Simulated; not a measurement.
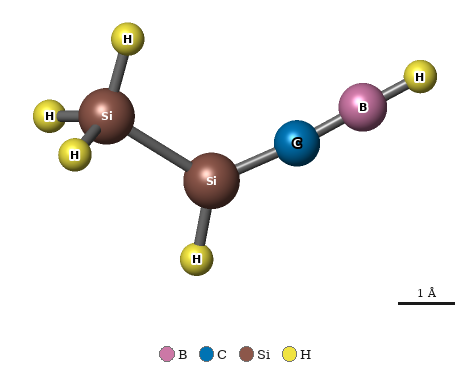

Fig. 1: The structure as given in the input (ball-and-stick view, seen at a tilt). Bond lengths as drawn: B–C 1.35 Å, B–H 1.17 Å, C–Si 1.68 Å, H–Si 1.48 to 1.49 Å and Si–Si 2.34 Å.

# Single-point calculation, with input and output: CH5BSi2

CH5BSi2, computed with RKS PBE-D4/def2-TZVPP.

The geometry comes from this level: PBE0-D4/def2-TZVP.

## The input
```yaml
crystal:
  periodic: [false, false, false]
  atoms:
    - {symbol: B, position_ang: [-2.552435, -0.435068, 0.910671]}
    - {symbol: C, position_ang: [-1.433098, 0.054338, 0.332928]}
    - {symbol: Si, position_ang: [0.029981, 0.528929, -0.347318]}
    - {symbol: Si, position_ang: [1.952595, -0.799437, -0.350204]}
    - {symbol: H, position_ang: [-3.531810, -0.848844, 1.409595]}
    - {symbol: H, position_ang: [1.660075, -2.091126, 0.315460]}
    - {symbol: H, position_ang: [0.204015, 1.854075, -1.005342]}
    - {symbol: H, position_ang: [3.043069, -0.083760, 0.366291]}
    - {symbol: H, position_ang: [2.387772, -1.028225, -1.754762]}
basis:
  gaussian: {orbitals: def2-TZVPP}
hamiltonian: {xc: pbe, dispersion: d4}
```

Hardware: 2 threads of AMD EPYC 7571, 11 GiB of memory available, shared host.

Launch command:
```bash
dft run in.yaml --threads 2 --pin off --events-out ev --progress --plain --max-ram 4352MiB
```

## Log
```
Functional definition: PBE
  name "PBE"
  cite "Perdew, Burke & Ernzerhof, Phys. Rev. Lett. 77, 3865 (1996) doi:10.1103/PhysRevLett.77.3865"
  parent pbe
  parameter kappa = 0.804
  parameter beta = 0.06672455060314922
  exchange = pbe_x(kappa = kappa, mu = beta*pi^2/3)
  correlation = pbe_c(beta = beta)
1220 factors; their error is unknown
mean field evaluation 1: about -17521.8507 eV, gradient 7.7e1 eV
mean field evaluation 2: about -17404.9713 eV, gradient 1.5e2 eV
mean field evaluation 4: about -17531.9493 eV, gradient 3.7e1 eV
mean field evaluation 8: about -17537.1322 eV, gradient 2.1e-1 eV
mean field evaluation 16: about -17537.0964 eV, gradient 2.3e-4 eV
mean field -17537.09638242 eV, -644.4764049830 hartree, gradient 8.0e-5 eV, S^2 0.000000; 0 other end points of the search recorded, 0 dependent functions left out
reference -17537.09643366 eV, -644.4764068660 hartree; 22, 22 occupied and 194, 194 virtual orbitals, 1220 factors
Total energy: -17537.30873554 eV, -644.4842088163 hartree
```

## Key numbers

| quantity | value |
| --- | --- |
| outcome | converged |
| total energy | −17537.3087 eV |
| mean-field energy | −17537.0964 eV |
| dispersion energy | −0.2123 eV |
| SCF solution under orbital rotations | stable |
| wall time | 6.5 s (CPU time 11 s) |
| peak memory | 0.26 GiB |
